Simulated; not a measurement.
# Where Na_Al puts its levels in the gap of AlN (F-43m)

Aim: at which Fermi levels does Na_Al in AlN (F-43m) change its charge? The model is a cell of 54 host atoms with 1 Al taken out and 1 Na put in.

Method: place-levels on r2SCAN runs: charge-transition levels and formation energies with image-charge correction and potential alignment at the atomic sites; PAW set soft_1.

## 1. Set-up

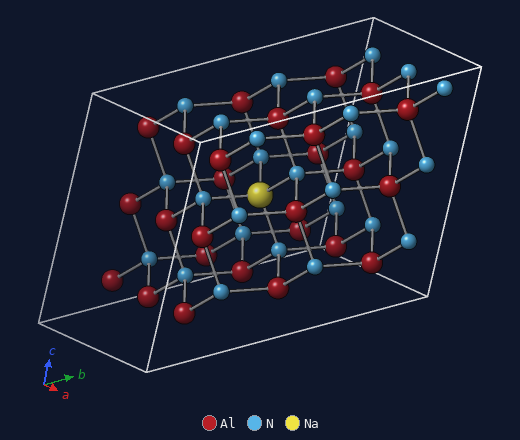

The cell as given, slightly off an axis (aluminium red, nitrogen blue, sodium yellow).

The cell holds 54 atoms: 26 Al, 27 N and 1 Na. Its edges and angles: a = 9.269 Å, b = 9.269 Å, c = 9.269 Å, α = 60.0°, β = 60.0°, γ = 60.0°. It derives from AlN (space group F-43m). Nearest the centre at fractional (0.333, 0.667, 0.667): Na35 at 0.00 Å, N34 at 1.89 Å, N30 at 1.89 Å, N18 at 1.89 Å, N36 at 1.89 Å, Al23 at 3.09 Å, Al31 at 3.09 Å, Al5 at 3.09 Å.

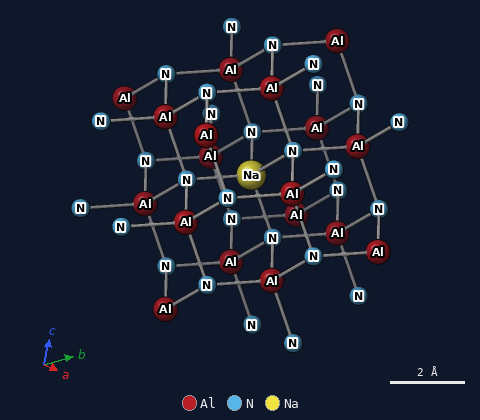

The atoms within 5 Å of the centre.

Coordinates:

```xyz
54
Lattice="0.0000 6.5542 6.5542 6.5542 0.0000 6.5542 6.5542 6.5542 0.0000" Properties=species:S:1:pos:R:3 pbc="T T T"
Al    0.0000    0.0000    0.0000
N     1.0924    1.0924    1.0924
Al    2.1847    2.1847    0.0000
N     3.2771    3.2771    1.0924
Al    4.3695    4.3695    0.0000
N     5.4618    5.4618    1.0924
Al    2.1847    0.0000    2.1847
N     3.2771    1.0924    3.2771
Al    4.3695    2.1847    2.1847
N     5.4618    3.2771    3.2771
Al    6.5542    4.3695    2.1847
N     7.6466    5.4618    3.2771
Al    4.3695    0.0000    4.3695
N     5.4618    1.0924    5.4618
Al    6.5542    2.1847    4.3695
N     7.6466    3.2771    5.4618
Al    8.7389    4.3695    4.3695
N     9.8313    5.4618    5.4618
Al    0.0000    2.1847    2.1847
N     1.0924    3.2771    3.2771
Al    2.1847    4.3695    2.1847
N     3.2771    5.4618    3.2771
Al    4.3695    6.5542    2.1847
N     5.4618    7.6466    3.2771
Al    2.1847    2.1847    4.3695
N     3.2771    3.2771    5.4618
Al    4.3695    4.3695    4.3695
N     5.4618    5.4618    5.4618
Al    6.5542    6.5542    4.3695
N     7.6466    7.6466    5.4618
Al    4.3695    2.1847    6.5542
N     5.4618    3.2771    7.6466
Al    6.5542    4.3695    6.5542
N     7.6466    5.4618    7.6466
Na    8.7389    6.5542    6.5542
N     9.8313    7.6466    7.6466
Al    0.0000    4.3695    4.3695
N     1.0924    5.4618    5.4618
Al    2.1847    6.5542    4.3695
N     3.2771    7.6466    5.4618
Al    4.3695    8.7389    4.3695
N     5.4618    9.8313    5.4618
Al    2.1847    4.3695    6.5542
N     3.2771    5.4618    7.6466
Al    4.3695    6.5542    6.5542
N     5.4618    7.6466    7.6466
Al    6.5542    8.7389    6.5542
N     7.6466    9.8313    7.6466
Al    4.3695    4.3695    8.7389
N     5.4618    5.4618    9.8313
Al    6.5542    6.5542    8.7389
N     7.6466    7.6466    9.8313
Al    8.7389    8.7389    8.7389
N     9.8313    9.8313    9.8313
```

The host's dielectric constants go in as inputs: 4.64 for the electrons alone, 8.51 with the ions, computed on the host (DFPT, PBEsol, on the r2SCAN cell), and a cell off the functional's own equilibrium shifts the ionic part.

The cell's shortest repeat is 9.3 Å.

## 2. The runs of each charge state

Levels follow from differences of total energies between charge states, each relaxed by itself.

Random displacements of about 0.05 Å break the site symmetry at the start, so that the relaxation can reach a distorted minimum if there is one. Forces are taken at one point at (¼, ¼, ¼). The cell holds 2 electrons more than the neutral one, with a uniform background that keeps it neutral on the whole.

The sampling was tested on the host first: at the k-points planned (1x1x1 shifted 0.25 0.25 0.25) its energy lies 0.045 eV an atom from the dense-mesh value, so the final energies take a denser sampling.

One state's input; the others differ in charge, spin, start and seed, and in occupations where the table says so.

Contents of qm2.relax/input.yaml:

```yaml
crystal:
  lattice:
    - [0.0, 6.55418986, 6.55418986]
    - [6.55418986, 0.0, 6.55418986]
    - [6.55418986, 6.55418986, 0.0]
  atoms:
    - { symbol: Al, position: [0.0, 0.0, 0.0] }
    - { symbol: "N", position: [0.08333333, 0.08333333, 0.08333333] }
    - { symbol: Al, position: [0.0, 0.0, 0.33333333] }
    - { symbol: "N", position: [0.08333333, 0.08333333, 0.41666667] }
    - { symbol: Al, position: [0.0, 0.0, 0.66666667] }
    - { symbol: "N", position: [0.08333333, 0.08333333, 0.75] }
    - { symbol: Al, position: [0.0, 0.33333333, 0.0] }
    - { symbol: "N", position: [0.08333333, 0.41666667, 0.08333333] }
    - { symbol: Al, position: [0.0, 0.33333333, 0.33333333] }
    - { symbol: "N", position: [0.08333333, 0.41666667, 0.41666667] }
    - { symbol: Al, position: [0.0, 0.33333333, 0.66666667] }
    - { symbol: "N", position: [0.08333333, 0.41666667, 0.75] }
    - { symbol: Al, position: [0.0, 0.66666667, 0.0] }
    - { symbol: "N", position: [0.08333333, 0.75, 0.08333333] }
    - { symbol: Al, position: [0.0, 0.66666667, 0.33333333] }
    - { symbol: "N", position: [0.08333333, 0.75, 0.41666667] }
    - { symbol: Al, position: [0.0, 0.66666667, 0.66666667] }
    - { symbol: "N", position: [0.08333333, 0.75, 0.75] }
    - { symbol: Al, position: [0.33333333, 0.0, 0.0] }
    - { symbol: "N", position: [0.41666667, 0.08333333, 0.08333333] }
    - { symbol: Al, position: [0.33333333, 0.0, 0.33333333] }
    - { symbol: "N", position: [0.41666667, 0.08333333, 0.41666667] }
    - { symbol: Al, position: [0.33333333, 0.0, 0.66666667] }
    - { symbol: "N", position: [0.41666667, 0.08333333, 0.75] }
    - { symbol: Al, position: [0.33333333, 0.33333333, 0.0] }
    - { symbol: "N", position: [0.41666667, 0.41666667, 0.08333333] }
    - { symbol: Al, position: [0.33333333, 0.33333333, 0.33333333] }
    - { symbol: "N", position: [0.41666667, 0.41666667, 0.41666667] }
    - { symbol: Al, position: [0.33333333, 0.33333333, 0.66666667] }
    - { symbol: "N", position: [0.41666667, 0.41666667, 0.75] }
    - { symbol: Al, position: [0.33333333, 0.66666667, 0.0] }
    - { symbol: "N", position: [0.41666667, 0.75, 0.08333333] }
    - { symbol: Al, position: [0.33333333, 0.66666667, 0.33333333] }
    - { symbol: "N", position: [0.41666667, 0.75, 0.41666667] }
    - { symbol: Na, position: [0.33333333, 0.66666667, 0.66666667] }
    - { symbol: "N", position: [0.41666667, 0.75, 0.75] }
    - { symbol: Al, position: [0.66666667, 0.0, 0.0] }
    - { symbol: "N", position: [0.75, 0.08333333, 0.08333333] }
    - { symbol: Al, position: [0.66666667, 0.0, 0.33333333] }
    - { symbol: "N", position: [0.75, 0.08333333, 0.41666667] }
    - { symbol: Al, position: [0.66666667, 0.0, 0.66666667] }
    - { symbol: "N", position: [0.75, 0.08333333, 0.75] }
    - { symbol: Al, position: [0.66666667, 0.33333333, 0.0] }
    - { symbol: "N", position: [0.75, 0.41666667, 0.08333333] }
    - { symbol: Al, position: [0.66666667, 0.33333333, 0.33333333] }
    - { symbol: "N", position: [0.75, 0.41666667, 0.41666667] }
    - { symbol: Al, position: [0.66666667, 0.33333333, 0.66666667] }
    - { symbol: "N", position: [0.75, 0.41666667, 0.75] }
    - { symbol: Al, position: [0.66666667, 0.66666667, 0.0] }
    - { symbol: "N", position: [0.75, 0.75, 0.08333333] }
    - { symbol: Al, position: [0.66666667, 0.66666667, 0.33333333] }
    - { symbol: "N", position: [0.75, 0.75, 0.41666667] }
    - { symbol: Al, position: [0.66666667, 0.66666667, 0.66666667] }
    - { symbol: "N", position: [0.75, 0.75, 0.75] }
  host:
    repeats: [3, 3, 3]
    atoms:
      - { symbol: Al, position: [0.0, 0.0, 0.0] }
      - { symbol: "N", position: [0.25, 0.25, 0.25] }
total_charge: -2
basis:
  ecutwfc: 500
  xc_grid: 2
hamiltonian:
  xc: r2scan
  pseudopotentials: { kind: paw, paw: { folder: soft_1 } }
kpoints:
  mp_grid: { grid: [1, 1, 1], shift: [0.25, 0.25, 0.25] }
scf:
  occupations: { method: fixed }
  max_iter: 60
output:
  forces: true
  charged_corrections:
    epsilon: 4.64
    static_epsilon: 8.51
    defect_position: [0.333333, 0.666667, 0.666667]
relax:
  f_tol: 0.02
  max_steps: 80
  random_displacement: { amplitude: 0.05, seed: 435 }
checkpoint:
  write: "../qm2.relax.run"
  compress: false
  write_wavefunctions: true
  write_every: 100000
```

The run is started by

```
$ dft run input.yaml --threads 4 --pin off --max-ram 7536MiB --backend cpu --events-out ev --progress --plain --runs-dir out
```

The relaxed structure is kept and the sampling changed to a 2×2×2 shifted mesh.

The run of this state that the levels use, under r2SCAN:

Contents of qm2.point/input.yaml:

```yaml
crystal:
  checkpoint: "../qm2.relax.run"
  host: checkpoint
total_charge: -2
basis:
  ecutwfc: 500
  xc_grid: 2
hamiltonian:
  xc: r2scan
  pseudopotentials: { kind: paw, paw: { folder: soft_1 } }
kpoints:
  mp_grid: { grid: [2, 2, 2], shift: [0.5, 0.5, 0.5] }
scf:
  occupations: { method: fermi_dirac, width: 0.01 }
  max_iter: 60
output:
  forces: true
  eigenvalues: true
  charged_corrections:
    epsilon: 4.64
    static_epsilon: 8.51
    defect_position: [0.333333, 0.666667, 0.666667]
  eigenstates: { localisation: true }
  populations: true
  band_densities: [{ bands: [v1, v1] }, { bands: [c1, c1] }]
  write_density: true
  write_potential: true
  volumetric_format: npy
  elf: true
checkpoint:
  read: "../qm2.relax.run"
  write: "../qm2.point.run"
  compress: false
  write_wavefunctions: false
  write_every: 100000
```

Relaxations under r2SCAN at one point at (¼, ¼, ¼); times on 4 threads of Arm Neoverse N1, shared host:

```
charge  moment (μB)  occupations        outcome  steps  largest displacement against the far atoms (Å)     time
    −2            0        fixed      converged      6                                            0.24     85 s
    −1            1        fixed      converged      7                                            0.33  4.8 min
     0            0        fixed  not converged      -                                               -     57 s
     0            0  fermi-dirac      converged     12                                            0.31  4.4 min
     0            2        fixed      converged      7                                            0.30  4.8 min
    +1            1        fixed      converged      6                                            0.35  3.6 min
    +1            3        fixed      converged      6                                            0.32  3.2 min
```

Single points under r2SCAN at a 2×2×2 shifted mesh; times on 4 threads of Arm Neoverse N1, shared host:

| charge | moment (μB) | occupations | outcome | time |
| --- | --- | --- | --- | --- |
| −2 | 0 | fermi-dirac | converged | 78 s |
| −1 | 1 | fermi-dirac | converged | 3.9 min |
| 0 | 0 | fermi-dirac | converged | 98 s |
| 0 | 2 | fermi-dirac | converged | 3.7 min |
| +1 | 1 | fermi-dirac | converged | 3.4 min |
| +1 | 3 | fermi-dirac | converged | 3.1 min |

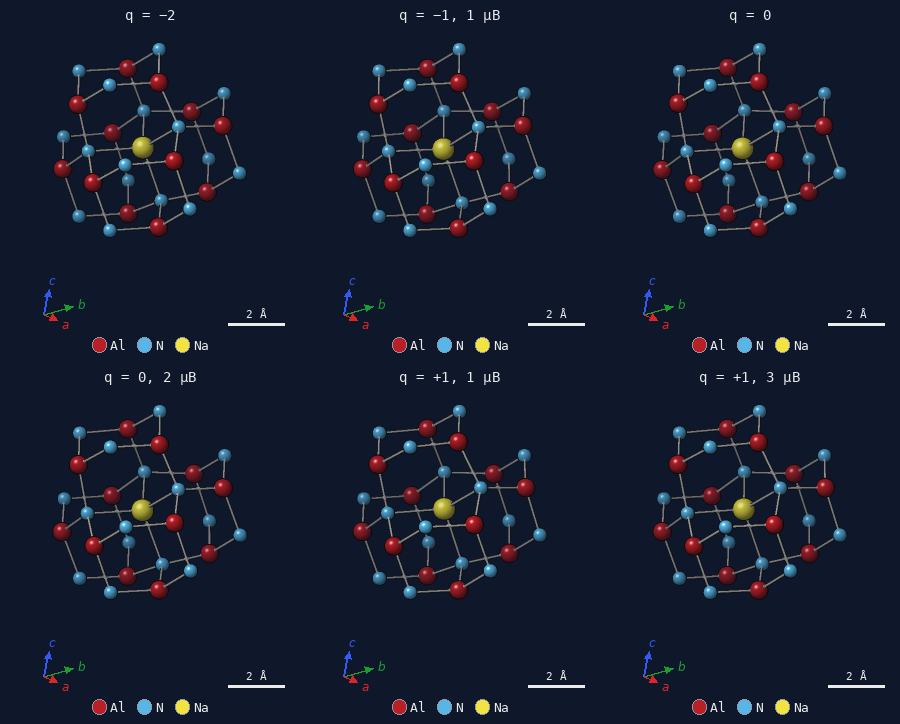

The structures near the centre after relaxation with r2SCAN, by charge.

Distances (Å) from Na35 to the nearest atoms after relaxation with r2SCAN:

```
charge  moment (μB)      1.      2.      3.      4.       5.       6.
    −2            0  N 2.13  N 2.13  N 2.13  N 2.14  Al 3.08  Al 3.08
    −1            1  N 2.14  N 2.14  N 2.14  N 2.16  Al 3.09  Al 3.09
     0            0  N 2.16  N 2.17  N 2.17  N 2.17  Al 3.09  Al 3.10
     0            2  N 2.15  N 2.17  N 2.17  N 2.17  Al 3.09  Al 3.09
    +1            1  N 2.19  N 2.19  N 2.19  N 2.19  Al 3.12  Al 3.12
    +1            3  N 2.19  N 2.19  N 2.19  N 2.19  Al 3.13  Al 3.13
```

(Continued in part 2 of 2.)

[Logs are printed without paths, hosts, clocks, repeated set-up lines and the standing remarks that a program may print on its own settings, such as how far it seeks lower states.]

[Hosts, paths, dates, database ids (printed as entryN), source tags and the programs' standing remarks are cut or masked in the printed files.]

[Where a table of states has a column of steps, it counts the stored structures, which are thinned; the runs took as many ionic steps or more.]

[A defect's name tells the site on which it was built; relaxed atoms can leave that site.]

[For some hosts the program warned that the k-mesh of the response run may be too coarse for force constants and the static dielectric constant; such warnings are not shown here.]
